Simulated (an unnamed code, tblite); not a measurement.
# Co(NO)(CO)2(CNMe) (C₄H₃CoN₂O₃): spin-state energies by level

Is the singlet the ground state of Co(NO)(CO)2(CNMe) (C₄H₃CoN₂O₃)? Other spin states are computed and compared level by level.

Computed with the unnamed code, Gaussian basis. Level: as each input shows.

Levels to be run: triplet, relaxed (GFN1-xTB, GFN2-xTB, PBE0-D4/def2-TZVP, PBE-D4/def2-TZVP, r2SCAN-D4/def2-TZVP, B97M-V/def2-TZVP, r2SCAN0-D4/def2-TZVP, PBE+10HF/def2-SVP, PBE+15HF/def2-SVP, PBE+40HF/def2-SVP, HF/STO-3G); broken-symmetry singlet, at the geometry of the singlet (PBE0-D4/def2-TZVP, PBE-D4/def2-TZVP, r2SCAN-D4/def2-TZVP); the singlet's energies come from earlier runs.

3 further runs of the same task are left out: 1 that didn't finish, 2 set aside as unsound or not needed.

## Step 1: The relaxed structure

The geometry is that of the singlet, from an earlier relaxation (r2SCAN-D4/def2-SVP).

13 atoms, charge 0, spin multiplicity 1.

Atoms are counted from 1 here; the program's logs count them from 0.

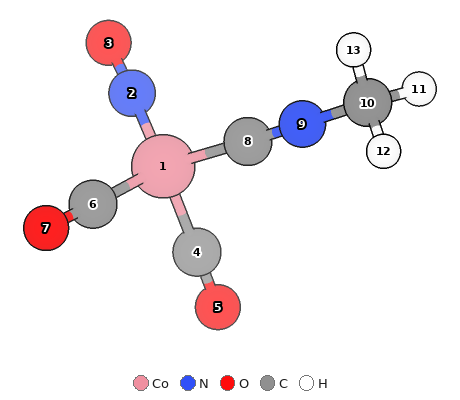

The structure; cobalt pink, nitrogen blue, oxygen red, carbon grey, hydrogen white; atoms are numbered from 1 in the order of the file.

No spin-orbit coupling is included.

## Step 2: Relaxing the triplet

File in.yaml:

```yaml
crystal:
  periodic: [false, false, false]
  atoms:
    - {symbol: Co, position_ang: [0.654084, 1.202212, 0.647836]}
    - {symbol: N, position_ang: [0.663863, 1.263546, 2.288216]}
    - {symbol: O, position_ang: [0.685576, 1.336612, 3.444767]}
    - {symbol: C, position_ang: [2.252725, 1.174433, -0.137708]}
    - {symbol: O, position_ang: [3.296995, 1.166799, -0.622315]}
    - {symbol: C, position_ang: [-0.191447, 2.541073, -0.168103]}
    - {symbol: O, position_ang: [-0.734736, 3.423513, -0.669631]}
    - {symbol: C, position_ang: [-0.162430, -0.283488, -0.051476]}
    - {symbol: N, position_ang: [-0.689721, -1.248612, -0.472255]}
    - {symbol: C, position_ang: [-1.316211, -2.408056, -0.964054]}
    - {symbol: H, position_ang: [-0.744614, -3.303863, -0.674960]}
    - {symbol: H, position_ang: [-1.378026, -2.370246, -2.062730]}
    - {symbol: H, position_ang: [-2.336037, -2.493933, -0.557588]}
basis:
  gaussian: {orbitals: def2-SVP}
magnetization: {spin_polarized: true, initial_magnetization: 2}
hamiltonian: {xc: r2scan, dispersion: d4}
scf: {lower_state_search: "off"}
output: {orbitals: {seedname: orbitals}}
relax: {f_tol: 0.02, max_steps: 100}
```

Launch:

```sh
$ dft run in.yaml --threads 4 --pin off --events-out ev --progress --plain --max-ram 4787MiB
```

Output, cut to the lines that bear on the results:

```text
Functional definition: r2SCAN
  name "r2SCAN"
  cite "Furness, Kaplan, Ning, Perdew & Sun, J. Phys. Chem. Lett. 11, 8208 (2020) doi:10.1021/acs.jpclett.0c02405"
  cite "Furness, Kaplan, Ning, Perdew & Sun, J. Phys. Chem. Lett. 11, 9248 (2020) doi:10.1021/acs.jpclett.0c03077"
  parent r2scan
[...]
1965 factors; their error is unknown
[...]
mean field -50921.31491043 eV, -1871.3238072515 hartree, gradient 3.4e-6 eV, S^2 2.025081; 0 other end points of the search recorded, 0 dependent functions left out
[...]
reference -50921.31492818 eV, -1871.3238079038 hartree; 47, 45 occupied and 125, 127 virtual orbitals, 1965 factors
relax step   1: F+E_penalty+E_count = -50921.40779001 eV  Δ(F+E_penalty+E_count) = +0.000e0 eV  max|allowed force component| = 4.202e0 eV/Å  Δτ_max = 0.0000 Å  (105 SCF iters, accepted)
[...]
relax step   4: F+E_penalty+E_count = -50922.07960469 eV  Δ(F+E_penalty+E_count) = -5.487e-2 eV  max|allowed force component| = 5.199e-1 eV/Å  Δτ_max = 0.0813 Å  (37 SCF iters, accepted)
[...]
relax step   7: F+E_penalty+E_count = -50922.20924445 eV  Δ(F+E_penalty+E_count) = -4.856e-2 eV  max|allowed force component| = 3.770e-1 eV/Å  Δτ_max = 0.0968 Å  (36 SCF iters, accepted)
[...]
relax step  10: F+E_penalty+E_count = -50922.27820119 eV  Δ(F+E_penalty+E_count) = -2.213e-2 eV  max|allowed force component| = 5.135e-1 eV/Å  Δτ_max = 0.0699 Å  (31 SCF iters, accepted)
[...]
relax step  13: F+E_penalty+E_count = -50922.28385194 eV  Δ(F+E_penalty+E_count) = -1.921e-4 eV  max|allowed force component| = 6.462e-3 eV/Å  Δτ_max = 0.0253 Å  (32 SCF iters, accepted)
Total energy: -50922.28387524 eV, -1871.3594160513 hartree
Atom 0 at     0.699761     1.282482     0.636855 Å, force    -0.002235    -0.000433    -0.004343 eV/Å
Atom 1 at     0.520985     0.996473     2.405803 Å, force     0.004500    -0.000839     0.001343 eV/Å
Atom 2 at     0.810863     1.527529     3.418158 Å, force    -0.002637     0.004081     0.005927 eV/Å
Atom 3 at     2.318198     1.124546    -0.134525 Å, force    -0.004923    -0.005646    -0.000557 eV/Å
Atom 4 at     3.354827     1.030213    -0.626916 Å, force     0.000904     0.001497    -0.001039 eV/Å
Atom 5 at    -0.279644     2.550740    -0.181958 Å, force     0.002060     0.001283     0.001531 eV/Å
Atom 6 at    -0.901593     3.364244    -0.708655 Å, force    -0.001214     0.003251    -0.000672 eV/Å
Atom 7 at    -0.138432    -0.254467    -0.047579 Å, force     0.003753    -0.003522    -0.003691 eV/Å
Atom 8 at    -0.665380    -1.215527    -0.473151 Å, force     0.002543     0.004994     0.004933 eV/Å
Atom 9 at    -1.301006    -2.368228    -0.970972 Å, force    -0.002309    -0.006462     0.000423 eV/Å
Atom 10 at    -0.738988    -3.268969    -0.679541 Å, force    -0.000848     0.001847    -0.000976 eV/Å
Atom 11 at    -1.356809    -2.326566    -2.069630 Å, force     0.001054     0.002013    -0.001408 eV/Å
Atom 12 at    -2.322762    -2.442480    -0.567890 Å, force    -0.000649    -0.002065    -0.001471 eV/Å
Dipole moment:    -0.503006    -0.915706    -0.453375 e Å
Checks for a lower state left out: stability, starts, cluster_reference, orbital_swaps, neighbouring_geometries, increment
```

Run time: 2.2 min. Hardware: 4 threads of Arm Neoverse V1, shared host.

The steps of the relaxation: (the energy doesn't fall at every step)

```csv
step,energy from step 1 (eV),largest force component (eV/Å)
1,0.0000,4.2022
2,-0.4530,2.4064
3,-0.6169,1.2384
4,-0.6718,0.5199
5,-0.7529,0.6721
6,-0.5657,4.0535
7,-0.8015,0.3770
8,-0.8385,0.9192
9,-0.8483,0.8877
10,-0.8704,0.5135
11,-0.8751,0.0660
12,-0.8759,0.0247
13,-0.8761,0.0065
```

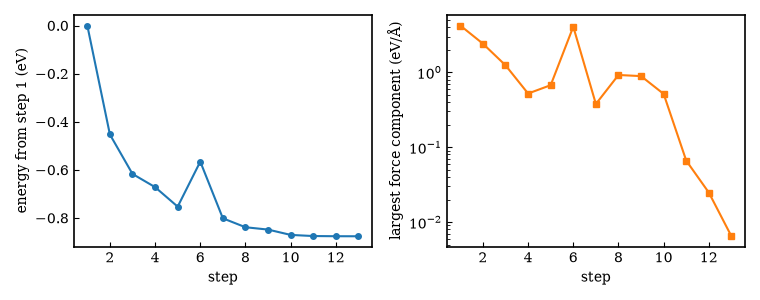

Energy and force, step by step.

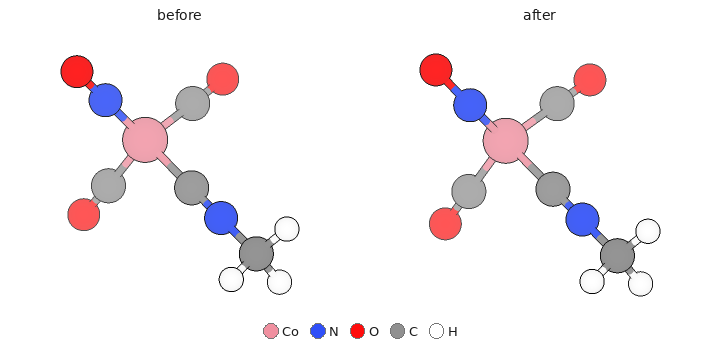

The geometry before (left) and after (right).

Distances of close pairs at the start and the end, largest changes first:

```csv
bond,before (Å),after (Å),change (Å)
Co1–N2,1.642,1.801,+0.159
Co1–C8,1.834,1.880,+0.046
N2–O3,1.159,1.179,+0.020
Co1–C4,1.781,1.800,+0.018
Co1–C6,1.781,1.799,+0.018
C8–N9,1.178,1.176,-0.002
N9–C10,1.407,1.407,+0.001
C10–H13,1.101,1.101,-0.000
```

## Step 3: Triplet, first pass, PBE0-D4/def2-SVP

start.molden holds the orbitals of an earlier run on this state, given as this run's starting guess.

File in.yaml:

```yaml
crystal:
  periodic: [false, false, false]
  atoms:
    - {symbol: Co, position_ang: [0.699761, 1.282482, 0.636855]}
    - {symbol: N, position_ang: [0.520985, 0.996473, 2.405803]}
    - {symbol: O, position_ang: [0.810863, 1.527529, 3.418158]}
    - {symbol: C, position_ang: [2.318198, 1.124546, -0.134525]}
    - {symbol: O, position_ang: [3.354827, 1.030213, -0.626916]}
    - {symbol: C, position_ang: [-0.279644, 2.550740, -0.181958]}
    - {symbol: O, position_ang: [-0.901593, 3.364244, -0.708655]}
    - {symbol: C, position_ang: [-0.138432, -0.254467, -0.047579]}
    - {symbol: N, position_ang: [-0.665380, -1.215527, -0.473151]}
    - {symbol: C, position_ang: [-1.301006, -2.368228, -0.970972]}
    - {symbol: H, position_ang: [-0.738988, -3.268969, -0.679541]}
    - {symbol: H, position_ang: [-1.356809, -2.326566, -2.069630]}
    - {symbol: H, position_ang: [-2.322762, -2.442480, -0.567890]}
basis:
  gaussian: {orbitals: def2-SVP, initial_orbitals: start.molden}
magnetization: {spin_polarized: true, initial_magnetization: 2}
hamiltonian: {xc: pbe0, dispersion: d4}
output: {orbitals: {seedname: orbitals}}
```

The command is unchanged.

Output, cut to the lines that bear on the results:

```text
Functional definition: PBE0
  name "PBE0"
  cite "Adamo & Barone, J. Chem. Phys. 110, 6158 (1999) doi:10.1063/1.478522"
  cite "Perdew, Burke & Ernzerhof, Phys. Rev. Lett. 77, 3865 (1996) doi:10.1103/PhysRevLett.77.3865"
  parent pbe
[...]
1738 factors; integrals over basis functions are off by at most 1.4e-3 eV
[...]
mean field -50906.99029775 eV, -1870.7973874450 hartree, gradient 1.9e-5 eV, S^2 2.104358; 7 other end points of the search recorded, 0 dependent functions left out
reference -50906.99034527 eV, -1870.7973891913 hartree; 47, 45 occupied and 125, 127 virtual orbitals, 1738 factors
Total energy: -50907.27658133 eV, -1870.8079081726 hartree
```

Run time: 15 s. Hardware: 4 threads of Arm Neoverse V1, shared host; peak memory 0.73 GiB.

HOMO -5.29 eV, LUMO -2.10 eV (over both spins); ⟨S²⟩ 2.104 (pure: 2.00).

## Step 4: Triplet, GFN1-xTB

Tight binding, by tblite at 300 K electronic temperature and without a spin-polarisation term:

```python
tblite.interface.Calculator('GFN1-xTB', numbers, positions, charge=0, uhf=2).singlepoint()
```

Energy -920.2083 eV.

## Step 5: Triplet, GFN2-xTB

Tight binding, by tblite at 300 K electronic temperature and without a spin-polarisation term:

```python
tblite.interface.Calculator('GFN2-xTB', numbers, positions, charge=0, uhf=2).singlepoint()
```

Energy -859.5065 eV.

## Step 6: Triplet, PBE0-D4/def2-TZVP

Changes to in.yaml since step 3:

```diff
@@ -17,5 +17,6 @@
 basis:
-  gaussian: {orbitals: def2-SVP, initial_orbitals: start.molden}
+  gaussian: {orbitals: def2-TZVP, initial_orbitals: start.molden}
 magnetization: {spin_polarized: true, initial_magnetization: 2}
 hamiltonian: {xc: pbe0, dispersion: d4}
+scf: {omitted_lower_state_checks: [starts]}
 output: {orbitals: {seedname: orbitals}}
```

Same command.

Output, cut to the lines that bear on the results:

```text
Functional definition: PBE0
  name "PBE0"
  cite "Adamo & Barone, J. Chem. Phys. 110, 6158 (1999) doi:10.1063/1.478522"
  cite "Perdew, Burke & Ernzerhof, Phys. Rev. Lett. 77, 3865 (1996) doi:10.1103/PhysRevLett.77.3865"
  parent pbe
[...]
2150 factors; their error is unknown
the host lacks memory for fits, so the integrals are decomposed
2394 factors; integrals over basis functions are off by at most 1.3e-3 eV
[...]
mean field -50927.56549330 eV, -1871.5535119349 hartree, gradient 1.2e-5 eV, S^2 2.122099; 0 other end points of the search recorded, 0 dependent functions left out
reference -50927.56553127 eV, -1871.5535133303 hartree; 47, 45 occupied and 295, 297 virtual orbitals, 2394 factors
Total energy: -50927.85176733 eV, -1871.5640323117 hartree
Checks for a lower state left out: starts
```

Wall time 25 s (4 threads of Arm Neoverse V1, shared host); peak memory 1.6 GiB.

HOMO -5.46 eV, LUMO -2.29 eV (over both spins); ⟨S²⟩ 2.122 (pure: 2.00).

## Step 7: Triplet, PBE-D4/def2-TZVP

Changes to in.yaml since step 6:

```diff
@@ -19,3 +19,3 @@
 magnetization: {spin_polarized: true, initial_magnetization: 2}
-hamiltonian: {xc: pbe0, dispersion: d4}
+hamiltonian: {xc: pbe, dispersion: d4}
 scf: {omitted_lower_state_checks: [starts]}
```

Same command.

Output:

```text
Functional definition: PBE
  name "PBE"
  cite "Perdew, Burke & Ernzerhof, Phys. Rev. Lett. 77, 3865 (1996) doi:10.1103/PhysRevLett.77.3865"
  parent pbe
  parameter kappa = 0.804
  parameter beta = 0.06672455060314922
  exchange = pbe_x(kappa = kappa, mu = beta*pi^2/3)
  correlation = pbe_c(beta = beta)
these checks for a lower state are left out or cut short: starts
2069 factors; their error is unknown
mean field evaluation 1: about -50929.3811 eV, gradient 1.1e1 eV
mean field evaluation 2: about -50929.8518 eV, gradient 7.4e-1 eV
mean field evaluation 4: about -50929.8502 eV, gradient 3.4e-1 eV
mean field evaluation 8: about -50929.8508 eV, gradient 7.3e-5 eV
mean field -50929.85076884 eV, -1871.6374942621 hartree, gradient 7.3e-5 eV, S^2 2.009690; 0 other end points of the search recorded, 0 dependent functions left out
reference -50929.85082157 eV, -1871.6374961999 hartree; 47, 45 occupied and 295, 297 virtual orbitals, 2069 factors
Total energy: -50930.18231105 eV, -1871.6496782135 hartree
Checks for a lower state left out: starts
```

Run time: 10 s. Hardware: 4 threads of Arm Neoverse V1, shared host; peak memory 0.7 GiB.

From the report: HOMO -3.92 eV, LUMO -4.17 eV (over both spins; with the spin held, an empty level of the minority spin lies below the top filled one); ⟨S²⟩ 2.010 (pure: 2.00).

## Step 8: Triplet, r2SCAN-D4/def2-TZVP

Changes to in.yaml since step 7:

```diff
@@ -19,3 +19,3 @@
 magnetization: {spin_polarized: true, initial_magnetization: 2}
-hamiltonian: {xc: pbe, dispersion: d4}
+hamiltonian: {xc: r2scan, dispersion: d4}
 scf: {omitted_lower_state_checks: [starts]}
```

Launched as before.

Output:

```text
Functional definition: r2SCAN
  name "r2SCAN"
  cite "Furness, Kaplan, Ning, Perdew & Sun, J. Phys. Chem. Lett. 11, 8208 (2020) doi:10.1021/acs.jpclett.0c02405"
  cite "Furness, Kaplan, Ning, Perdew & Sun, J. Phys. Chem. Lett. 11, 9248 (2020) doi:10.1021/acs.jpclett.0c03077"
  parent r2scan
  parameter k0 = 0.174
  parameter k1 = 0.065
  parameter a1 = 4.9479
  exchange = r2scan_x(k0 = k0, k1 = k1, a1 = a1)
  correlation = r2scan_c
these checks for a lower state are left out or cut short: starts
2069 factors; their error is unknown
mean field evaluation 1: about -50942.8607 eV, gradient 6.1e0 eV
mean field evaluation 2: about -50943.0543 eV, gradient 3.8e-1 eV
mean field evaluation 4: about -50943.0400 eV, gradient 3.4e-1 eV
mean field evaluation 8: about -50943.0403 eV, gradient 8.0e-5 eV
mean field -50943.04029344 eV, -1872.1222003510 hartree, gradient 3.7e-5 eV, S^2 2.034396; 0 other end points of the search recorded, 0 dependent functions left out
reference -50943.04030987 eV, -1872.1222009547 hartree; 47, 45 occupied and 295, 297 virtual orbitals, 2069 factors
Total energy: -50943.13233790 eV, -1872.1255829227 hartree
Checks for a lower state left out: starts
```

Wall time 23 s (4 threads of Arm Neoverse V1, shared host); peak memory 0.84 GiB.

Report: HOMO -4.31 eV, LUMO -3.65 eV (over both spins); ⟨S²⟩ 2.034 (pure: 2.00).

## Step 9: Triplet, B97M-V/def2-TZVP

Changes to in.yaml since step 8:

```diff
@@ -19,3 +19,3 @@
 magnetization: {spin_polarized: true, initial_magnetization: 2}
-hamiltonian: {xc: r2scan, dispersion: d4}
+hamiltonian: {xc: {name: B97M-V}}
 scf: {omitted_lower_state_checks: [starts]}
```

Same command.

Output, cut to the lines that bear on the results:

```text
Functional definition: B97M-V
  name "B97M-V"
  cite "Mardirossian & Head-Gordon, J. Chem. Phys. 142, 074111 (2015) doi:10.1063/1.4907719"
  cite "Becke, J. Chem. Phys. 107, 8554 (1997) doi:10.1063/1.475007"
  cite "Vydrov & Van Voorhis, J. Chem. Phys. 133, 244103 (2010) doi:10.1063/1.3521275"
  # Of w^i u^j: cxij and so on, Table III.
[...]
  gx(w, u) = cx00 + cx01*u + cx02*u^2 + (cx10 + cx11*u)*w
  gss(w, u) = css00 + css02*u^2 + css10*w + (css32*w^3 + css42*w^4)*u^2
  gos(w, u) = cos00 + cos01*u + cos03*u^3 + cos10*w + cos32*w^3*u^2
[...]
      + integral(e_c_pw_mod_opposite_spin*gos(b97_w_opposite, b97_u_opposite)) + vv10(b, c)
[...]
2069 factors; their error is unknown
[...]
mean field -50939.14773986 eV, -1871.9791516453 hartree, gradient 3.6e-5 eV, S^2 2.059426; 0 other end points of the search recorded, 0 dependent functions left out
reference -50939.14781424 eV, -1871.9791543787 hartree; 47, 45 occupied and 295, 297 virtual orbitals, 2069 factors
Total energy: -50939.14781424 eV, -1871.9791543787 hartree
Checks for a lower state left out: starts
```

Run time: 40 s. Hardware: 4 threads of Arm Neoverse V1, shared host; peak memory 1.1 GiB.

From the report: HOMO -4.15 eV, LUMO -3.45 eV (over both spins); ⟨S²⟩ 2.059 (pure: 2.00).

## Step 10: Triplet, r2SCAN0-D4/def2-TZVP

Changes to in.yaml since step 9:

```diff
@@ -19,3 +19,3 @@
 magnetization: {spin_polarized: true, initial_magnetization: 2}
-hamiltonian: {xc: {name: B97M-V}}
+hamiltonian: {xc: {name: r2SCAN0}, dispersion: d4}
 scf: {omitted_lower_state_checks: [starts]}
```

Same command.

Output, cut to the lines that bear on the results:

```text
Functional definition: r2SCAN0
  name "r2SCAN0"
  cite "Bursch, Neugebauer, Ehlert & Grimme, J. Chem. Phys. 156, 134105 (2022) doi:10.1063/5.0086040"
  cite "Furness, Kaplan, Ning, Perdew & Sun, J. Phys. Chem. Lett. 11, 8208 (2020) doi:10.1021/acs.jpclett.0c02405"
  cite "Furness, Kaplan, Ning, Perdew & Sun, J. Phys. Chem. Lett. 11, 9248 (2020) doi:10.1021/acs.jpclett.0c03077"
  parent r2scan
[...]
2150 factors; their error is unknown
the host lacks memory for fits, so the integrals are decomposed
2394 factors; integrals over basis functions are off by at most 1.3e-3 eV
[...]
mean field -50937.79262809 eV, -1871.9293522066 hartree, gradient 7.3e-6 eV, S^2 2.310261; 0 other end points of the search recorded, 0 dependent functions left out
reference -50937.79264086 eV, -1871.9293526755 hartree; 47, 45 occupied and 295, 297 virtual orbitals, 2394 factors
Total energy: -50937.90022758 eV, -1871.9333064147 hartree
Checks for a lower state left out: starts
```

Wall time 43 s (4 threads of Arm Neoverse V1, shared host); peak memory 1.7 GiB.

Report: HOMO -5.61 eV, LUMO -2.05 eV (over both spins); ⟨S²⟩ 2.310 (pure: 2.00). Doubts: spin contamination.

## Step 11: Triplet, PBE+10HF/def2-SVP

Changes to in.yaml since step 10:

```diff
@@ -17,5 +17,5 @@
 basis:
-  gaussian: {orbitals: def2-TZVP, initial_orbitals: start.molden}
+  gaussian: {orbitals: def2-SVP, initial_orbitals: start.molden}
 magnetization: {spin_polarized: true, initial_magnetization: 2}
-hamiltonian: {xc: {name: r2SCAN0}, dispersion: d4}
+hamiltonian: {xc: {text: "exchange = 0.90*pbe_x + 0.10*exact_x\ncorrelation = pbe_c"}}
 scf: {omitted_lower_state_checks: [starts]}
```

The command is unchanged.

Output:

```text
Functional definition: unnamed
  exchange = 0.90*pbe_x + 0.10*exact_x
  correlation = pbe_c
these checks for a lower state are left out or cut short: starts
1738 factors; integrals over basis functions are off by at most 1.4e-3 eV
mean field evaluation 1: about -50907.4500 eV, gradient 9.5e0 eV
mean field evaluation 2: about -50907.9495 eV, gradient 5.3e-1 eV
mean field evaluation 4: about -50908.1880 eV, gradient 1.5e-1 eV
mean field evaluation 8: about -50908.1885 eV, gradient 2.0e-5 eV
mean field -50908.18847412 eV, -1870.8414196143 hartree, gradient 2.7e-5 eV, S^2 2.017568; 0 other end points of the search recorded, 0 dependent functions left out
reference -50908.18853419 eV, -1870.8414218218 hartree; 47, 45 occupied and 125, 127 virtual orbitals, 1738 factors
Total energy: -50908.18853419 eV, -1870.8414218218 hartree
Checks for a lower state left out: starts
```

Run time: 7.5 s. Hardware: 4 threads of Arm Neoverse V1, shared host; peak memory 0.72 GiB.

HOMO -4.32 eV, LUMO -3.15 eV (over both spins); ⟨S²⟩ 2.018 (pure: 2.00).

## Step 12: Triplet, PBE+15HF/def2-SVP

Changes to in.yaml since step 11:

```diff
@@ -19,3 +19,3 @@
 magnetization: {spin_polarized: true, initial_magnetization: 2}
-hamiltonian: {xc: {text: "exchange = 0.90*pbe_x + 0.10*exact_x\ncorrelation = pbe_c"}}
+hamiltonian: {xc: {text: "exchange = 0.85*pbe_x + 0.15*exact_x\ncorrelation = pbe_c"}}
 scf: {omitted_lower_state_checks: [starts]}
```

Same command.

Output:

```text
Functional definition: unnamed
  exchange = 0.85*pbe_x + 0.15*exact_x
  correlation = pbe_c
these checks for a lower state are left out or cut short: starts
1738 factors; integrals over basis functions are off by at most 1.4e-3 eV
mean field evaluation 1: about -50906.9966 eV, gradient 9.2e0 eV
mean field evaluation 2: about -50907.4073 eV, gradient 4.3e-1 eV
mean field evaluation 4: about -50907.7553 eV, gradient 1.2e-1 eV
mean field evaluation 8: about -50907.7558 eV, gradient 3.0e-5 eV
mean field -50907.75580985 eV, -1870.8255194959 hartree, gradient 1.5e-5 eV, S^2 2.028466; 0 other end points of the search recorded, 0 dependent functions left out
reference -50907.75586563 eV, -1870.8255215456 hartree; 47, 45 occupied and 125, 127 virtual orbitals, 1738 factors
Total energy: -50907.75586563 eV, -1870.8255215456 hartree
Checks for a lower state left out: starts
```

Wall time 8 s (4 threads of Arm Neoverse V1, shared host); peak memory 0.73 GiB.

HOMO -4.66 eV, LUMO -2.78 eV (over both spins); ⟨S²⟩ 2.028 (pure: 2.00).

## Step 13: Triplet, PBE+40HF/def2-SVP

Changes to in.yaml since step 12:

```diff
@@ -19,3 +19,3 @@
 magnetization: {spin_polarized: true, initial_magnetization: 2}
-hamiltonian: {xc: {text: "exchange = 0.85*pbe_x + 0.15*exact_x\ncorrelation = pbe_c"}}
+hamiltonian: {xc: {text: "exchange = 0.60*pbe_x + 0.40*exact_x\ncorrelation = pbe_c"}}
 scf: {omitted_lower_state_checks: [starts]}
```

Same command.

Output:

```text
Functional definition: unnamed
  exchange = 0.60*pbe_x + 0.40*exact_x
  correlation = pbe_c
these checks for a lower state are left out or cut short: starts
1738 factors; integrals over basis functions are off by at most 1.4e-3 eV
mean field evaluation 1: about -50905.3846 eV, gradient 1.0e1 eV
mean field evaluation 2: about -50905.8288 eV, gradient 6.1e-1 eV
mean field evaluation 4: about -50906.1237 eV, gradient 4.8e-1 eV
mean field evaluation 8: about -50906.1320 eV, gradient 1.5e-3 eV
mean field -50906.13204719 eV, -1870.7658473185 hartree, gradient 2.9e-5 eV, S^2 2.402277; 0 other end points of the search recorded, 0 dependent functions left out
reference -50906.13208367 eV, -1870.7658486593 hartree; 47, 45 occupied and 125, 127 virtual orbitals, 1738 factors
Total energy: -50906.13208367 eV, -1870.7658486593 hartree
Checks for a lower state left out: starts
```

It took 12 s on 4 threads of Arm Neoverse V1, shared host; peak memory 0.72 GiB.

Report: HOMO -5.99 eV, LUMO -1.26 eV (over both spins); ⟨S²⟩ 2.402 (pure: 2.00). Doubts: spin contamination.

[end of part 1 of 2]
